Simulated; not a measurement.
Single-point calculation, with input and output: Fe$_{2}$O$_{3}$ (part 1 of 2)

Fe$_{2}$O$_{3}$ (10 atoms in the cell), computed with DFT PBE+U, spin-orbit coupling, plane waves, PAW, Ueff = 4 eV on Fe d.

The structure derives from an entry of the Crystallography Open Database. Figures and captions count atoms from 1; the log counts them from 0 in places.

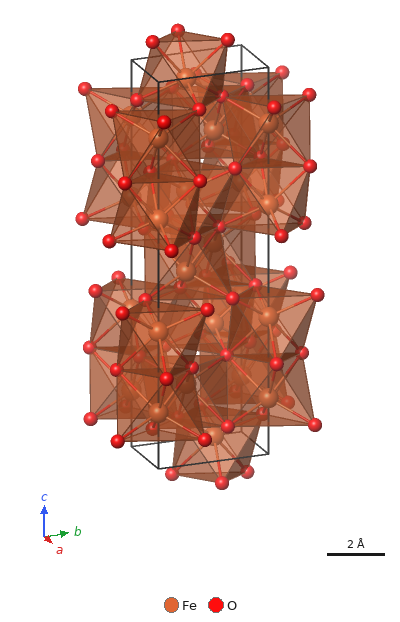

Figure 1. The input geometry (polyhedral view of the cell 3 times as large as that of the calculation, set on its symmetry axes, seen slightly off an axis; polyhedra are completed across the faces of the cell).

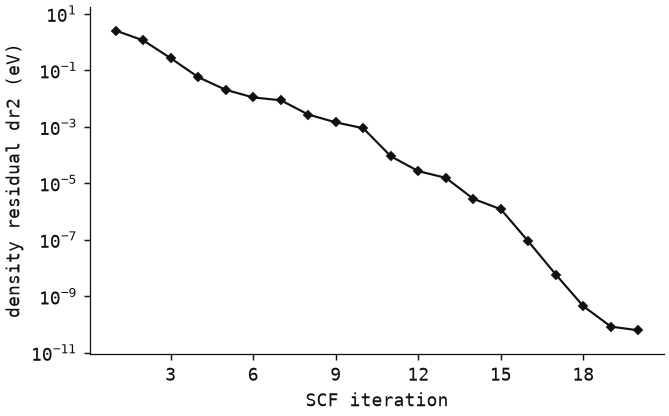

Figure 2. Convergence of the self-consistent field: density residual dr2 against the SCF iteration. The residual falls at every step.

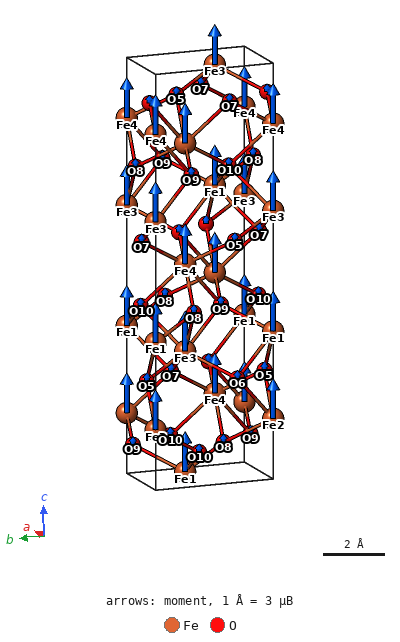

Figure 3. Magnetic moments of the sites as blue arrows (ball-and-stick view of the cell 3 times as large as that of the calculation, set on its symmetry axes, seen at an oblique angle; atoms are numbered from 1 in the order of the input); small moments hardly show. Site moments: all 4 Fe atoms (4.12 μB); all 6 O atoms (0.87 μB). They are counted near the atoms and needn't add up to the moment of the cell.

The input and output of the run follow.

## The input
```yaml
crystal:
  lattice:
    - [2.5847951777, 1.4923321917, 4.6467741314]
    - [-2.5847951777, 1.4923321917, 4.6467741314]
    - [0.0, -2.9846643833, 4.6467741314]
  atoms:
    - { symbol: Fe, position: [0.3549336529, 0.3549336529, 0.3549336529], spin: 5.0, spin_axis: [0.0, 0.0, 1.0] }
    - { symbol: Fe, position: [0.1450663471, 0.1450663471, 0.1450663471], spin: 5.0, spin_axis: [0.0, 0.0, 1.0] }
    - { symbol: Fe, position: [0.6450663471, 0.6450663471, 0.6450663471], spin: 5.0, spin_axis: [0.0, 0.0, 1.0] }
    - { symbol: Fe, position: [0.8549336529, 0.8549336529, 0.8549336529], spin: 5.0, spin_axis: [0.0, 0.0, 1.0] }
    - { symbol: O, position: [0.5536335339, 0.9463664661, 0.25] }
    - { symbol: O, position: [0.25, 0.5536335339, 0.9463664661] }
    - { symbol: O, position: [0.9463664661, 0.25, 0.5536335339] }
    - { symbol: O, position: [0.4463664661, 0.0536335339, 0.75] }
    - { symbol: O, position: [0.75, 0.4463664661, 0.0536335339] }
    - { symbol: O, position: [0.0536335339, 0.75, 0.4463664661] }
basis:
  ecutwfc: 420
  ecutrho_ratio: 4
kpoints:
  mp_grid: { grid: [3, 3, 3] }
hamiltonian:
  xc: pbe
  hubbard: { sites: [{ species: Fe, l: d, u_eff: 4.0 }] }
scf:
  occupations: { method: gaussian, width: 0.05 }
  convergence: { dr2_threshold: 1.0e-10 }
output:
  forces: true
  stress: true
  eigenvalues: true
  populations: true
  hubbard: { sites: [{ species: Fe, l: d }] }
magnetization:
  noncollinear: true
  spin_orbit: true
```

Run as:
```bash
dft run input.yaml --threads 8 --pin off --max-ram 22528MiB --backend cpu --events-out ev --progress --plain --runs-dir out
```

## What the program printed
```
Fe: projections on atomic orbitals take those of the free atom [Ne] 3s2 3p6 3d6 4s2, of charge +0.00 (hamiltonian.pseudopotentials.projection_atoms); the dataset's partial waves leave at most 1.4e-9 of an orbital's norm unspanned inside its sphere
O: projections on atomic orbitals take those of the free atom [He] 2s2 2p4, of charge +0.00 (hamiltonian.pseudopotentials.projection_atoms); the dataset's partial waves leave at most 1.5e-11 of an orbital's norm unspanned inside its sphere
Engine: dft, aarch64-unknown-linux-gnu
Pseudopotentials: kind: paw_fr
Pseudopotential: Fe, paw_fr, valence charge 16, recommended cutoff 420 eV (normal), Fe.paw#standard-fr
Pseudopotential: O, paw_fr, valence charge 6, recommended cutoff 420 eV (normal), O.paw#standard-fr
Functional definition: PBE
  parameter kappa = 0.804
  parameter beta = 0.06672455060314922
  exchange = pbe_x(kappa = kappa, mu = beta*pi^2/3)
  correlation = pbe_c(beta = beta)
Crystal: 10 atoms, lattice volume = 107.546 Å³
Basis set: ecut = 420 eV, 2115 PW (Γ), exchange–correlation on 80×80×80 points (8 copies of the dense FFT grid, shifted against one another)
Bands: 120, of which v1, the nominal top of the filled ones, is band 100 counted from 1 (99 counted from 0)
Symmetry: 6 space group operations + 6 with time reversal
Magnetic group: BNS 167.107 (UNI 1337), of the structure as read, at distance tolerance 4.8e-5 Å
k-points: 6 of 27
Projection manifold: j_resolved (fully-relativistic pseudo-atomic orbitals)
Non-local potential: Fe, projectors of the file, l = 0: 3, l = 1: 4, l = 2: 6, l = 3: 2
Non-local potential: O, projectors of the file, l = 0: 2, l = 1: 4, l = 2: 2
PAW form: soft (Blöchl's): semilocal exchange-correlation on the pseudo side does not see the compensation charge
PAW one-centre angular grid: Fe, 590 points (default); XC on 64 Gauss nodes
PAW one-centre angular grid: O, 110 points (default); XC on 64 Gauss nodes
Initial density: superposition of atomic densities (chi_scale 0.1, normalization cell, long waves kept (reshape's long-wave potential 0.01 eV rms))
Starting moments: Σ|m| = 20 μB on 4 of 10 sites
Initial wavefunctions: pseudopotential atomic-orbital guess
Functional: x = pbe(κ = 0.804, μ = 0.2195149727645171), c = pbe(β = 0.06672455060314922)
iter 1 solved again at ethr=2.52e-3 eV; its pass at ethr=3.10e-3 eV (dr2=2.52e0 eV) is discarded
SCF iter   1: F=—  HF=-21314.565685 eV  |F-HF|=—  |Δ(HF+E_count)|=         —  Δρ=6.99e-2  dr2=2.52e0  dr2_m=1.20e0  ethr=2.52e-3  |M|=2.00e1 ∫|m|=2.00e1 μB  |m|>n=0.0e0 m-floor=0.0e0 τ_xc=1.2e-11 mc-row=0.0e0  β_m=0.30  ⟨swp⟩=1.2  Hψ=4136  notcnv=0
preconditioner: auto → Resta (q_TF=auto, 2.695 Å⁻¹)  ε∞=13.5  [insulator: Δε(μ)=0.290 eV  Ē_g=8.357 eV  σ=0.050 eV  W_gap=1.00  n_scr=32 (ndim 8)  ℏωp=29.5 eV  f_vac=0.000  D(μ)=0.00/eV (n_scr^D=0)  ε∞_Penn≈13.5]
spin=Noncollinear: Resta preconditioning applied to the charge; magnetization (m_x, m_y, m_z) channels mix plain (no charge-response kernel on spin).
SCF iter   2: F=—  HF=-21315.652997 eV  |F-HF|=—  |Δ(HF+E_count)|=    1.09e0  Δρ=4.97e-2  dr2=1.13e0  dr2_m=6.10e-1  ethr=2.52e-3  |M|=2.00e1 ∫|m|=2.00e1 μB  |m|>n=0.0e0 m-floor=0.0e0 τ_xc=5.0e-3 mc-row=0.0e0  β_m=0.30  ⟨swp⟩=2.0  Hψ=1114  notcnv=0
SCF iter   3: F=—  HF=-21316.428491 eV  |F-HF|=—  |Δ(HF+E_count)|=   7.75e-1  Δρ=3.75e-2  dr2=2.65e-1  dr2_m=3.47e-1  ethr=1.13e-3  |M|=2.00e1 ∫|m|=2.00e1 μB  |m|>n=0.0e0 m-floor=0.0e0 τ_xc=8.7e-3 mc-row=0.0e0  β_m=0.30  ⟨swp⟩=2.2  Hψ=1467  notcnv=0  defer=82
SCF iter   4: F=—  HF=-21316.830794 eV  |F-HF|=—  |Δ(HF+E_count)|=   4.02e-1  Δρ=3.18e-2  dr2=5.64e-2  dr2_m=2.49e-1  ethr=2.65e-4  |M|=2.00e1 ∫|m|=2.00e1 μB  |m|>n=0.0e0 m-floor=0.0e0 τ_xc=1.2e-2 mc-row=0.0e0  β_m=0.30  ⟨swp⟩=3.3  Hψ=1112  notcnv=0  defer=82
SCF iter   5: F=—  HF=-21317.016930 eV  |F-HF|=—  |Δ(HF+E_count)|=   1.86e-1  Δρ=2.33e-2  dr2=2.01e-2  dr2_m=1.34e-1  ethr=5.64e-5  |M|=2.00e1 ∫|m|=2.00e1 μB  |m|>n=0.0e0 m-floor=0.0e0 τ_xc=1.5e-2 mc-row=0.0e0  β_m=1.00  ⟨swp⟩=3.2  Hψ=1285  notcnv=0  defer=82
SCF iter   6: F=—  HF=-21317.169658 eV  |F-HF|=—  |Δ(HF+E_count)|=   1.53e-1  Δρ=7.27e-3  dr2=1.08e-2  dr2_m=1.31e-2  ethr=2.01e-5  |M|=2.00e1 ∫|m|=2.00e1 μB  |m|>n=0.0e0 m-floor=0.0e0 τ_xc=1.7e-2 mc-row=0.0e0  β_m=0.30  ⟨swp⟩=2.3  Hψ=1450  notcnv=0  defer=80
SCF iter   7: F=—  HF=-21317.205264 eV  |F-HF|=—  |Δ(HF+E_count)|=   3.56e-2  Δρ=5.14e-3  dr2=8.61e-3  dr2_m=6.60e-3  ethr=1.08e-5  |M|=2.00e1 ∫|m|=2.00e1 μB  |m|>n=0.0e0 m-floor=0.0e0 τ_xc=2.0e-2 mc-row=0.0e0  β_m=0.30  ⟨swp⟩=3.0  Hψ=1243  notcnv=0  defer=80
Mixer restart at iter 7: flushing history
spin-set hold released at iteration 7 (site moments contracting): the magnetisation degrees of freedom join the quasi-Newton model from the next iteration; the mixer history was flushed
SCF iter   8: F=—  HF=-21317.217643 eV  |F-HF|=—  |Δ(HF+E_count)|=   1.24e-2  Δρ=5.87e-3  dr2=2.68e-3  dr2_m=8.58e-3  ethr=8.61e-6  |M|=2.00e1 ∫|m|=2.00e1 μB  |m|>n=0.0e0 m-floor=0.0e0 τ_xc=2.3e-2 mc-row=0.0e0  β_m=0.64  ⟨swp⟩=2.3  Hψ=1163  notcnv=0  defer=80
SCF iter   9: F=—  HF=-21317.237518 eV  |F-HF|=—  |Δ(HF+E_count)|=   1.99e-2  Δρ=3.68e-3  dr2=1.42e-3  dr2_m=3.39e-3  ethr=2.68e-6  |M|=2.00e1 ∫|m|=2.00e1 μB  |m|>n=0.0e0 m-floor=0.0e0 τ_xc=2.9e-2 mc-row=0.0e0  β_m=0.82  ⟨swp⟩=3.2  Hψ=1483  notcnv=0  defer=80
SCF iter  10: F=—  HF=-21317.242897 eV  |F-HF|=—  |Δ(HF+E_count)|=   5.38e-3  Δρ=7.81e-4  dr2=8.79e-4  dr2_m=1.80e-4  ethr=1.42e-6  |M|=2.00e1 ∫|m|=2.00e1 μB  |m|>n=0.0e0 m-floor=0.0e0 τ_xc=4.0e-2 mc-row=0.0e0  β_m=0.91  ⟨swp⟩=2.5  Hψ=1328  notcnv=0  defer=80
SCF iter  11: F=—  HF=-21317.243175 eV  |F-HF|=—  |Δ(HF+E_count)|=   2.78e-4  Δρ=3.13e-4  dr2=8.95e-5  dr2_m=2.92e-5  ethr=8.79e-7  |M|=2.00e1 ∫|m|=2.00e1 μB  |m|>n=0.0e0 m-floor=0.0e0 τ_xc=4.7e-2 mc-row=0.0e0  β_m=0.96  ⟨swp⟩=2.2  Hψ=1092  notcnv=0  defer=75
SCF iter  12: F=—  HF=-21317.243438 eV  |F-HF|=—  |Δ(HF+E_count)|=   2.63e-4  Δρ=1.95e-4  dr2=2.66e-5  dr2_m=1.31e-5  ethr=8.95e-8  |M|=2.00e1 ∫|m|=2.00e1 μB  |m|>n=0.0e0 m-floor=0.0e0 τ_xc=5.5e-2 mc-row=0.0e0  β_m=0.98  ⟨swp⟩=2.8  Hψ=1126  notcnv=0  defer=75
SCF iter  13: F=—  HF=-21317.243547 eV  |F-HF|=—  |Δ(HF+E_count)|=   1.09e-4  Δρ=1.60e-4  dr2=1.54e-5  dr2_m=4.12e-6  ethr=2.66e-8  |M|=2.00e1 ∫|m|=2.00e1 μB  |m|>n=0.0e0 m-floor=0.0e0 τ_xc=6.1e-2 mc-row=0.0e0  β_m=0.99  ⟨swp⟩=3.0  Hψ=1358  notcnv=0  defer=75
SCF iter  14: F=—  HF=-21317.243586 eV  |F-HF|=—  |Δ(HF+E_count)|=   3.84e-5  Δρ=5.25e-5  dr2=2.79e-6  dr2_m=5.66e-7  ethr=1.54e-8  |M|=2.00e1 ∫|m|=2.00e1 μB  |m|>n=0.0e0 m-floor=0.0e0 τ_xc=6.6e-2 mc-row=0.0e0  β_m=0.99  ⟨swp⟩=3.0  Hψ=1356  notcnv=0  defer=75
SCF iter  15: F=—  HF=-21317.243585 eV  |F-HF|=—  |Δ(HF+E_count)|=   1.86e-7  Δρ=3.03e-5  dr2=1.19e-6  dr2_m=7.18e-8  ethr=2.79e-9  |M|=2.00e1 ∫|m|=2.00e1 μB  |m|>n=0.0e0 m-floor=0.0e0 τ_xc=6.7e-2 mc-row=0.0e0  β_m=1.00  ⟨swp⟩=2.2  Hψ=1043  notcnv=0  defer=75
SCF iter  16: F=—  HF=-21317.243586 eV  |F-HF|=—  |Δ(HF+E_count)|=   4.63e-7  Δρ=9.19e-6  dr2=8.69e-8  dr2_m=1.41e-8  ethr=1.19e-9  |M|=2.00e1 ∫|m|=2.00e1 μB  |m|>n=0.0e0 m-floor=0.0e0 τ_xc=6.8e-2 mc-row=0.0e0  β_m=1.00  ⟨swp⟩=2.0  Hψ=1034  notcnv=0  defer=75
SCF iter  17: F=—  HF=-21317.243586 eV  |F-HF|=—  |Δ(HF+E_count)|=   3.44e-8  Δρ=2.29e-6  dr2=5.79e-9  dr2_m=9.18e-10  ethr=8.69e-11  |M|=2.00e1 ∫|m|=2.00e1 μB  |m|>n=0.0e0 m-floor=0.0e0 τ_xc=6.8e-2 mc-row=0.0e0  β_m=1.00  ⟨swp⟩=2.0  Hψ=1023  notcnv=0  defer=75
SCF iter  18: F=—  HF=-21317.243586 eV  |F-HF|=—  |Δ(HF+E_count)|=   9.45e-9  Δρ=7.37e-7  dr2=4.40e-10  dr2_m=2.35e-10  ethr=5.79e-12  |M|=2.00e1 ∫|m|=2.00e1 μB  |m|>n=0.0e0 m-floor=0.0e0 τ_xc=6.8e-2 mc-row=0.0e0  β_m=1.00  ⟨swp⟩=3.0  Hψ=1232  notcnv=0  defer=75
SCF iter  19: F=—  HF=-21317.243586 eV  |F-HF|=—  |Δ(HF+E_count)|=   2.08e-9  Δρ=3.57e-7  dr2=8.36e-11  dr2_m=6.60e-11  ethr=1.00e-12  |M|=2.00e1 ∫|m|=2.00e1 μB  |m|>n=0.0e0 m-floor=0.0e0 τ_xc=6.8e-2 mc-row=0.0e0  β_m=1.00  ⟨swp⟩=8.2  Hψ=3752  notcnv=0
SCF iter  20: F=-21317.243586 eV  HF=-21317.243586 eV  |F-HF|=4.00e-11  |Δ(HF+E_count)|=  6.77e-10  Δρ=2.43e-7  dr2=6.14e-11  dr2_m=1.28e-11  ethr=1.00e-12  |M|=2.00e1 ∫|m|=2.00e1 μB  |m|>n=0.0e0 m-floor=0.0e0 τ_xc=6.8e-2 mc-row=0.0e0  ⟨swp⟩=4.2  Hψ=2344  notcnv=0
SCF 1 converged in 20 iterations: F = -21317.243586 eV  dr2 = 6.14e-11
  greatest PAW one-centre occupation: 1.000 electrons in one spin orbital (limit 2), on the Fe atom at site 3 (counted from 0), in its partial waves of l = 0
SCF converged after 20 iterations
Magnetization: |M| = 19.9704 μB,  M = (-0.0000, +0.0000, +19.9704) μB
Absolute magnetization: 19.9725 μB (∫|m|, with the PAW one-centre terms)
  site 0: m = (-0.0000, +0.0000, +3.9460) μB, |m| = 3.9460 μB  (R = 0.82 Å)
  site 1: m = (+0.0000, +0.0000, +3.9460) μB, |m| = 3.9460 μB  (R = 0.82 Å)
  site 2: m = (+0.0000, +0.0000, +3.9460) μB, |m| = 3.9460 μB  (R = 0.82 Å)
  site 3: m = (+0.0000, +0.0000, +3.9460) μB, |m| = 3.9460 μB  (R = 0.82 Å)
  site 4: m = (-0.0000, -0.0004, +0.3967) μB, |m| = 0.3967 μB  (R = 0.82 Å)
  site 5: m = (+0.0003, +0.0002, +0.3967) μB, |m| = 0.3967 μB  (R = 0.82 Å)
  site 6: m = (-0.0003, +0.0002, +0.3967) μB, |m| = 0.3967 μB  (R = 0.82 Å)
  site 7: m = (+0.0000, -0.0004, +0.3967) μB, |m| = 0.3967 μB  (R = 0.82 Å)
  site 8: m = (+0.0003, +0.0002, +0.3967) μB, |m| = 0.3967 μB  (R = 0.82 Å)
  site 9: m = (-0.0003, +0.0002, +0.3967) μB, |m| = 0.3967 μB  (R = 0.82 Å)
Free energy (F): -21317.243586 eV
Harris-Foulkes:  -21317.243586 eV  (|F-HF|=4.00e-11)
Internal energy: -21317.243586 eV  (E = F + TS)
E sigma→0 (E₀):  -21317.243586 eV
Fermi energy:    10.631778 eV
```

The PBE+U single point with spin-orbit coupling behind this (10 atoms in its input) took 15 s of wall time on 8 threads of Arm Neoverse V2, with a peak memory of 1.7 GiB. The host was shared, and the program was a development build.
